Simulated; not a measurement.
**BaS2: density, localisation and related maps**

```xyz
12
Lattice="9.1648 0.0000 0.0124 0.0000 4.7311 0.0000 -4.2302 0.0000 7.6862" Properties=species:S:1:pos:R:3 pbc="T T T"
Ba   -3.1726    0.6729    5.7646
Ba   -1.0575    4.0583    1.9215
Ba    1.4098    3.0384    5.7709
Ba    3.5249    1.6927    1.9278
S     3.8426    4.0452    4.0267
S     3.5594    1.6796    7.5212
S     1.0921    0.6859    3.6719
S     1.3752    3.0515    0.1774
S    -0.7398    1.6796    4.0205
S    -1.0230    4.0452    7.5150
S     5.6745    3.0515    3.6781
S     5.9577    0.6859    0.1836
```

Space group C2/c; changed on purpose from its base cell (biaxial strain in the a-b plane, c and atoms relaxed: +2.0 %).

These are results of DFT LDA, scalar-relativistic, plane waves, PAW, not measurements.

The density is the valence pseudo-density of a PAW calculation; it isn't the true density close to the nuclei.

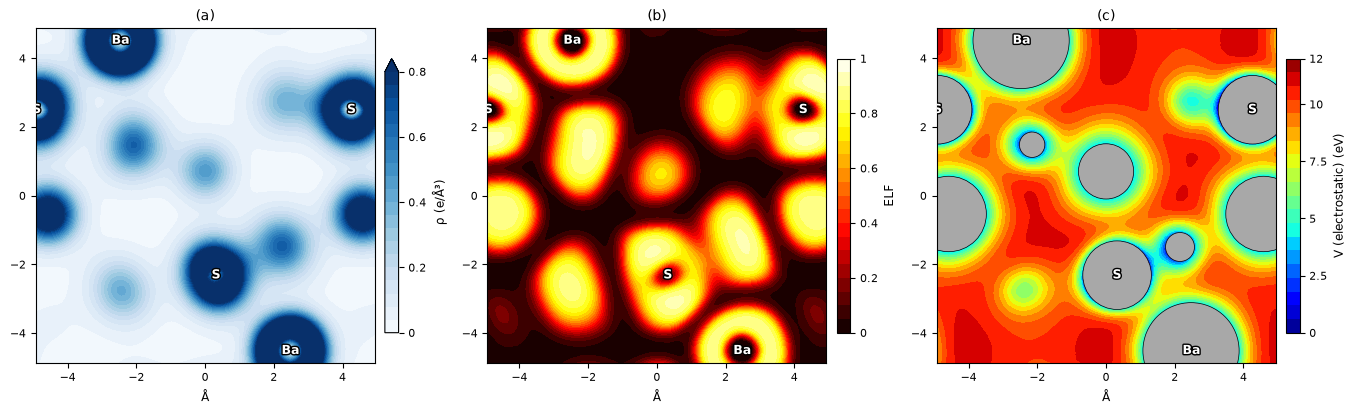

Figure 1. (a) valence electron density; (b) ELF; (c) electrostatic potential energy of an electron on the (011) plane of the conventional cell. Grey discs cover the atomic cores in the potential map.

Q: Read the bonding off the picture.

A:
- The plane passes through Ba and S nuclei.
- Atoms just off the plane (Ba, 0.9 Å away and S, 0.9 Å away) can leave unmarked features too.
- Ba–S (3.09 Å): ρ is about 0.18 e/Å³ halfway; the ELF peaks at about 0.85 in the valence shell of S, 0.8 Å from its nucleus, and drops to about 0.15 between the two atoms (an ionic contact with no shared pair).
- Ba–S (3.16 Å): ρ at the midpoint is about 0.16 e/Å³; the ELF peaks at about 0.90 in the valence shell of S, 0.8 Å from its nucleus, and drops to about 0.10 between the two atoms: an ionic contact with no shared pair.
- Between the atoms the lowest density in this plane is 0.02 e/Å³.
- The features right at Ba lie inside the PAW spheres, where the map follows smoothed inner orbitals and isn't to be read closely.
- Outside the cores the potential energy rises away from the atoms and is highest about 2.0 Å from the nearest atoms; its zero is arbitrary.

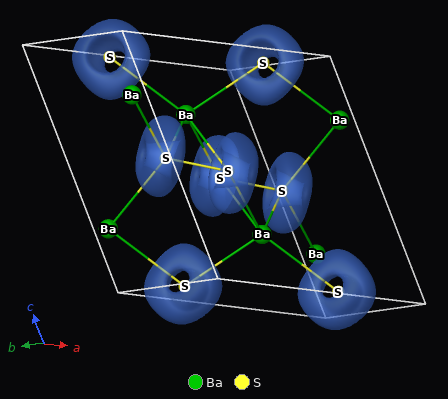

Figure 2. Isosurface of the ELF at 0.8 (blue), seen at an oblique angle. Only the valence region is drawn (cores and ρ < 0.01 e/Å³ removed). Sticks mark near contacts.

Q: What do the ELF domains correspond to?

A: The surface consists of eight regions wrapped around S (the valence shell of each), counted in one cell of 12 atoms. Regions shared between cells count once. Profiles from the grid: S–S (2.11 Å): the ELF peaks at about 0.75 between the atoms.

Q: Does the calculation make it a metal, or give it a gap?

A: It is gapped, with a Kohn–Sham gap of 1.5 eV on the k-point mesh, an upper bound to the gap of this method.

Time and hardware: the LDA cell relaxation behind this (12 atoms in its input) took 6.3 min of wall time on one thread of Arm Neoverse V1, with a peak memory of 0.83 GiB. The command was `dft run input.yaml --threads 1 --pin off --max-ram 2560MiB --backend cpu --events-out ev --progress --plain --runs-dir out`. The host was shared with other jobs. The program was a development build.
